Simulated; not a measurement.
# Tc of LaB2Rh3 (P6/mmm) from its phonons, part 2 of 2

Aim: the phonon-mediated transition temperature of LaB2Rh3 (P6/mmm) at ambient pressure, over a range of μ*. The cell shown first is a relaxed one, from steps not shown here.

DFT PBEsol, scalar-relativistic, plane waves, PAW.

So far, log mean phonon energy ħω_log (meV): step 2 (coupling and resistivity: q 3×3×3, k 6×6×9, scattering …) 14.9.

### Step 3. Coupling and resistivity: q 3×3×4, k 9×9×12, scattering 12×12×16

The next rung changes the q mesh, which sets the reach of the force constants and couplings; the k mesh of the density and its response; the scattering mesh, which samples the Fermi surface.

Contents of input.yaml:

```yaml
crystal:
  lattice:
    - [5.4381613636, 0.0, 0.0]
    - [-2.7190806818, 4.7095858908, 0.0]
    - [0.0, 0.0, 3.1274054117]
  atoms:
    - { symbol: La, position: [0.0, 0.0, 0.0] }
    - { symbol: B, position: [0.3333333333, 0.6666666667, 0.0] }
    - { symbol: B, position: [0.6666666667, 0.3333333333, 0.0] }
    - { symbol: Rh, position: [0.5, 0.0, 0.5] }
    - { symbol: Rh, position: [0.5, 0.5, 0.5] }
    - { symbol: Rh, position: [0.0, 0.5, 0.5] }
kpoints:
  mp_grid: { grid: [9, 9, 12] }
hamiltonian:
  xc: pbesol
scf:
  occupations: { method: methfessel_paxton, width: 0.2 }
output:
  eigenvalues: true
phonons:
  method: dfpt
  qmesh: [3, 3, 4]
  temperatures: { t_max: 1000, t_step: 50 }
  qpath:
    path:
      - [[0.0, 0.0, 0.0], [0.5, 0.0, 0.0], [0.33333333, 0.33333333, 0.0], [0.0, 0.0, 0.0], [0.0, 0.0, 0.5], [0.5, 0.0, 0.5], [0.33333333, 0.33333333, 0.5], [0.0, 0.0, 0.5]]
      - [[0.5, 0.0, 0.5], [0.5, 0.0, 0.0]]
    npoints: 6
  electrical_resistivity:
    mesh: [12, 12, 16]
    temperatures: [20.0, 50.0, 80.0, 100.0, 150.0, 200.0, 273.0, 300.0, 400.0, 500.0, 600.0, 800.0]
  superconductivity: { mesh: [12, 12, 16] }
```

The run is started by

```
dft run input.yaml --threads 16 --pin off --max-ram 61440MiB --backend cuda --events-out ev --progress --plain --runs-dir out
```

Numbers of over 12 decimals in the logs are rounded to 6 here.

Output:

```text
[...]
Crystal: 6 atoms, lattice volume = 80.098 Å³
Basis set: ecut = 420 eV, 1565 PW (Γ), exchange–correlation on 80×80×48 points (8 copies of the dense FFT grid, shifted against one another)
Bands: 41, of which v1, the nominal top of the filled ones, is band 34 counted from 1 (33 counted from 0)
Symmetry: 24 space group operations
k-points: 84 of 972
[...]
SCF iter   1: F=—  HF=-25487.061106 eV  |F-HF|=—  |Δ(HF+E_count)|=         —  Δρ=7.28e-3  dr2=4.55e-2  ethr=1.77e-3  ⟨swp⟩=4.9  Hψ=11559  notcnv=0
[...]
SCF iter   2: F=—  HF=-25487.055082 eV  |F-HF|=—  |Δ(HF+E_count)|=   6.02e-3  S|Δr|=    0.00e0  Δρ=3.16e-3  dr2=7.51e-3  ethr=6.69e-5  ⟨swp⟩=2.5  Hψ=6662  notcnv=0
[...]
SCF iter  10: F=-25487.053310 eV  HF=-25487.053310 eV  |F-HF|=0.00e0  |Δ(HF+E_count)|=  3.64e-12  S|Δr|=    0.00e0  Δρ=1.84e-8  dr2=3.13e-13  ethr=1.00e-12  ⟨swp⟩=4.8  Hψ=13253  notcnv=0
SCF 1 converged in 10 iterations: F = -25487.053310 eV  dr2 = 3.13e-13
[...]
SCF iter   1: F=—  HF=-25487.053240 eV  |F-HF|=—  |Δ(HF+E_count)|=         —  Δρ=6.08e-7  dr2=2.65e-10  ethr=3.37e-7  ⟨swp⟩=3.1  Hψ=21347  notcnv=0
[...]
SCF 2 converged in 4 iterations: F = -25487.053310 eV  dr2 = 8.73e-12
[...]
SCF 3 converged in 10 iterations: F = -25487.053310 eV  dr2 = 3.16e-13
[...]
SCF converged after 10 iterations
[...]
vibrations of 36 cells: unjudged by the run; compare a larger repeat
[...]
--- Superconductivity: potentials and phonons of a 3×3×4 supercell ---
           mesh         λ    ħω_log (meV)  μ* declared at (meV)
       12×12×16    0.8025          14.825               25.126
          6×6×8    0.7790          15.111               25.877
          3×3×4    0.5234          15.615               26.586
  λ by the species' shares of the modes' patterns: La 0.1778, B 0.1354, Rh 0.4893
[...]
0.08      9.203         9.765         8.707         8.920         9.823         9.916          9.894
      0.10      8.114         8.559         7.468         7.658         8.668         8.737          8.718
      0.12      7.067         7.418         6.341         6.508         7.619         7.667          7.652
      0.13      6.562         6.873         5.820         5.974         7.133         7.172          7.159
      0.14      6.070         6.345         5.325         5.467         6.672         6.703          6.692
      0.16      5.130         5.343         4.418         4.537         5.823         5.841          5.833
      0.20      3.451         3.572         2.919         2.996         4.396         4.400          4.400
[...]
vibrations of 36 cells: unjudged by the run; compare a larger repeat
[...]
```

It took 2.1 min on 1 × NVIDIA GB200 with 16 threads of Arm Neoverse V2, shared host; peak memory 11 GiB; 13 min of CPU time.

This step gave:

- zero-point energy: 0.2724 eV/cell
- highest frequency, solved or plainly interpolated: 631.8 cm⁻¹
- Debye temperature (second moment): 541 K
- resistivity at 300 K: 44.64 μΩ cm, mean of the axes
- coupling constant λ: 0.8025
- density of states at the Fermi level: 1.429 states/eV a spin and cell
- log mean phonon energy ħω_log: 14.82 meV
- transport coupling constant λ_tr: 0.7434, 0.7434, 0.9585 (xx, yy, zz)
- Drude plasma energy: 3.468, 3.468, 7.222 eV (xx, yy, zz)
- resistivity times mean free path: 20.25, 20.25, 5.728 × 10⁻¹⁶ Ω m² (xx, yy, zz)
- second-moment phonon energy ħω₂: 25.13 meV

Transition temperatures:

```csv
μ*,McMillan Tc (K),Allen–Dynes Tc (K),isotropic Fermi-surface Tc (K),isotropic full bandwidth Tc (K),anisotropic Fermi-surface Tc (K),anisotropic full bandwidth Tc (K),anisotropic narrow window Tc (K)
0.08,9.2,9.77,8.71,8.92,9.82,9.92,9.89
0.1,8.11,8.56,7.47,7.66,8.67,8.74,8.72
0.12,7.07,7.42,6.34,6.51,7.62,7.67,7.65
0.13,6.56,6.87,5.82,5.97,7.13,7.17,7.16
0.14,6.07,6.34,5.33,5.47,6.67,6.7,6.69
0.16,5.13,5.34,4.42,4.54,5.82,5.84,5.83
0.2,3.45,3.57,2.92,3,4.4,4.4,4.4
```

The Eliashberg function α²F has structure finer than the step of the table below, so its rows give means over 5 meV, whole bins alone (the curve runs from 0.304 to 77.6 meV). Peaks (meV: height): α²F 7.6: 0.428, 10.7: 0.471, 13.7: 0.439, 21.0: 0.137, 27.1: 0.254, 47.2: 0.197, 58.1: 0.220; α²F tr 7.6: 0.496, 10.7: 0.471, 13.7: 0.407, 27.1: 0.257, 47.2: 0.195, 49.6: 0.184, 67.9: 0.148.

The Eliashberg function α²F by phonon energy; means over each step:

```csv
phonon energy (meV),α²F,α²F tr
5,0.0598,0.0710
10,0.328,0.338
15,0.214,0.206
20,0.0917,0.0780
25,0.0874,0.0818
30,0.0742,0.0753
35,0.0257,0.0232
40,0.0549,0.0613
45,0.0996,0.101
50,0.141,0.145
55,0.139,0.124
60,0.0714,0.0436
65,0.0429,0.0524
70,0.0575,0.0677
75,0.0543,0.0534
```

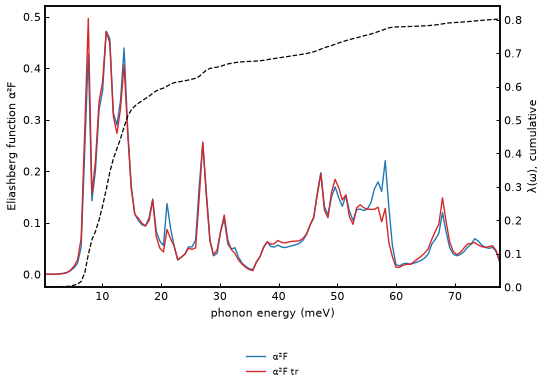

Eliashberg function α²F against phonon energy. The dashed line is the running λ.

The Eliashberg function α²F has structure finer than the step of the table below, so its rows give means over 5 meV, whole bins alone (the curve runs from 0.304 to 77.6 meV). Peaks (meV: height): α²F 7.6: 0.428, 10.7: 0.471, 13.7: 0.439, 27.1: 0.254; La 7.6: 0.207, 9.4: 0.108, 13.7: 0.148; B 47.2: 0.187, 49.6: 0.161, 58.1: 0.219, 67.9: 0.118; Rh 7.6: 0.210, 10.7: 0.389, 21.0: 0.130, 27.1: 0.244.

The Eliashberg function α²F by phonon energy; means over each step:

```csv
phonon energy (meV),α²F,La,B,Rh
5,0.0598,0.0269,0.00170,0.0312
10,0.328,0.0840,0.00666,0.237
15,0.214,0.0613,0.00325,0.149
20,0.0917,0.0116,4.5e-4,0.0797
25,0.0874,0.00107,0.00383,0.0825
30,0.0742,1.6e-4,0.00301,0.0710
35,0.0257,6.3e-5,0.00971,0.0160
40,0.0549,1.1e-4,0.0493,0.00544
45,0.0996,2.8e-4,0.0927,0.00656
50,0.141,4.1e-4,0.134,0.00623
55,0.139,3.5e-4,0.137,0.00177
60,0.0714,1.2e-4,0.0707,5.3e-4
65,0.0429,0,0.0419,0.00104
70,0.0575,0,0.0569,6.5e-4
75,0.0543,0,0.0540,3.0e-4
```

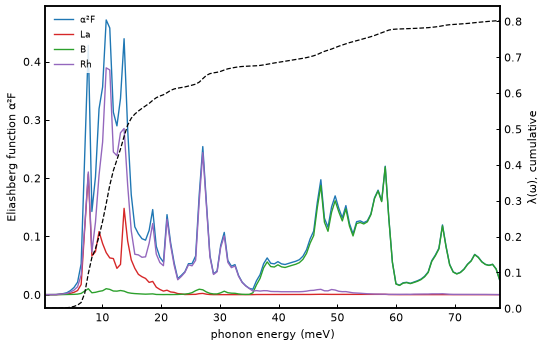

Eliashberg function α²F, plotted against phonon energy. The dashed line is the running λ.

Anisotropic full-bandwidth solution, weighted at the Fermi level. Gaps:

```csv
mu*,T (K),mean gap (meV),5 % (meV),95 % (meV),mean Z
0.1,2.18,1.28,0.815,1.75,1.79
0.1,4.37,1.21,0.758,1.67,1.79
0.1,6.55,0.976,0.589,1.34,1.79
0.1,7.86,0.66,0.388,0.902,1.8
0.13,1.79,1,0.559,1.42,1.79
0.13,3.59,0.948,0.512,1.35,1.79
0.13,5.38,0.759,0.389,1.08,1.8
0.13,6.46,0.511,0.254,0.728,1.8
0.16,1.46,0.778,0.356,1.15,1.8
0.16,2.92,0.733,0.319,1.08,1.8
0.16,4.38,0.583,0.238,0.867,1.8
0.16,5.26,0.391,0.153,0.583,1.8
```

The dTc/da2F by phonon energy:

```csv
phonon energy (meV),dTc/da2F (K/meV)
5,4.20
10,3.40
15,2.71
20,2.22
25,1.86
30,1.59
35,1.38
40,1.22
45,1.08
50,0.966
55,0.872
60,0.792
65,0.723
70,0.664
75,0.612
```

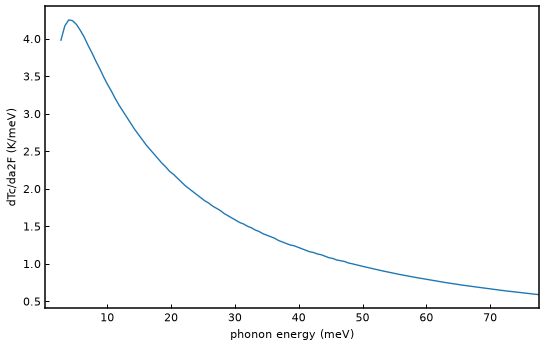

dTc/da2F against phonon energy.

Table of share of the Fermi-level states by lambda of a state:

```csv
lambda of a state,share of the Fermi-level states
0.26,0.0185
0.43,0.0729
0.60,0.247
0.78,0.304
0.95,0.219
1.12,0.0708
1.29,0.0402
1.46,0.0142
1.63,2.0e-4
1.81,0
1.98,0.011
2.15,0
2.32,0
2.49,5.0e-4
2.67,0
2.84,0
3.01,0
3.18,0
3.35,0
3.53,0.0019
3.70,0
3.87,0
4.04,0
4.21,1.0e-4
```

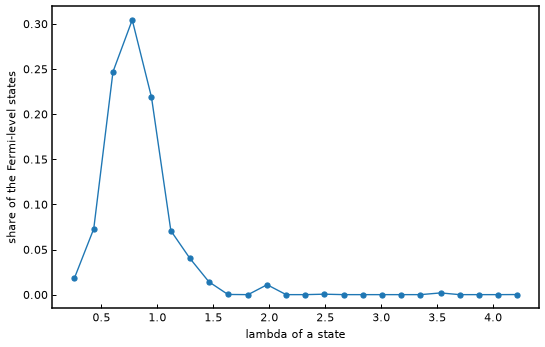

Share of the Fermi-level states against lambda of a state.

### Step 4. What came out

```json
{"meshes": "q 3×3×4, k 9×9×12, scattering 12×12×16", "coupling constant λ": "0.802", "log mean phonon energy ħω_log": "14.8 meV", "Allen–Dynes Tc at μ* = 0.1": "8.56 K", "Allen–Dynes Tc at μ* = 0.13": "6.87 K", "anisotropic Eliashberg Tc at μ* = 0.1": "8.74 K", "anisotropic Eliashberg Tc at μ* = 0.13": "7.17 K"}
```

In the last run (PBEsol, q 3×3×4, k 9×9×12, scattering 12×12×16), with λ = 0.80 and ħω_log = 14.8 meV, Tc at μ* = 0.13 is 6.6 K by McMillan's formula, 6.9 K by Allen and Dynes's and 7.2 K by the anisotropic Eliashberg equations. Raising μ* from 0.10 to 0.16 lowers the Allen–Dynes value from 8.6 to 5.3 K. The mean gap at a quarter of Tc gives 2Δ/k_B Tc = 3.24, against 3.53 in weak-coupling theory. The gap spreads from 0.56 to 1.4 meV over nine tenths of the Fermi surface. By the run's own test λ is not converged in the fine mesh: it moves by 3 % between the two finest, and by up to 11 % in the other runs. The run's transport test calls it not converged in the mesh; ρ(300 K) moves by 42 % in the component that moves most. λ of these runs moves by 3 to 11 % between their two finest meshes, and Tc by more, so small gaps between the runs or to the measured value rank nothing. Over the runs, λ takes the values 0.732 and 0.802, in the order shown. μ* is a typed number, phonons are harmonic, and spin fluctuations are left out; at μ* = 0.13 McMillan's formula turns 1 % in λ into about 2.4 % in Tc.

Comparison with the measured values:

| quantity | measured | Allen–Dynes, PBEsol, q 3×3×3, fine 8×8×12 | Eliashberg, PBEsol, q 3×3×3, fine 8×8×12 | Allen–Dynes, PBEsol, q 3×3×4, fine 12×12×16 | Eliashberg, PBEsol, q 3×3×4, fine 12×12×16 |
| --- | --- | --- | --- | --- | --- |
| superconducting transition temperature (μ* = 0.13) (kelvin) | 2.5 | 5.45 (+118.0 %) | 5.88 (+135.2 %) | 6.87 (+174.8 %) | 7.17 (+186.8 %) |

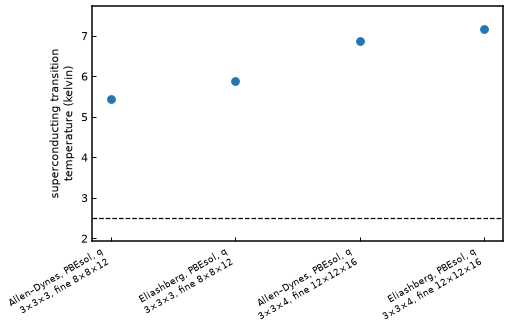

The superconducting transition temperature by level; the dashed line is the measured value.

Measured values from arxiv:2212.02899 (2022).

Verdict: For the superconducting transition temperature, of the levels listed nearest comes Allen–Dynes, PBEsol, q 3×3×3, fine 8×8×12 (+118.0 %, a clear miss) and farthest Eliashberg, PBEsol, q 3×3×4, fine 12×12×16 (+186.8 %, a clear miss). Limits of convergence are named above.

[Logs are printed without paths, hosts, clocks, repeated set-up lines and the standing remarks that a program may print on its own settings, such as how far it seeks lower states.]

[Hosts, paths, dates, database ids (printed as entryN), source tags and the programs' standing remarks are cut or masked in the printed files.]
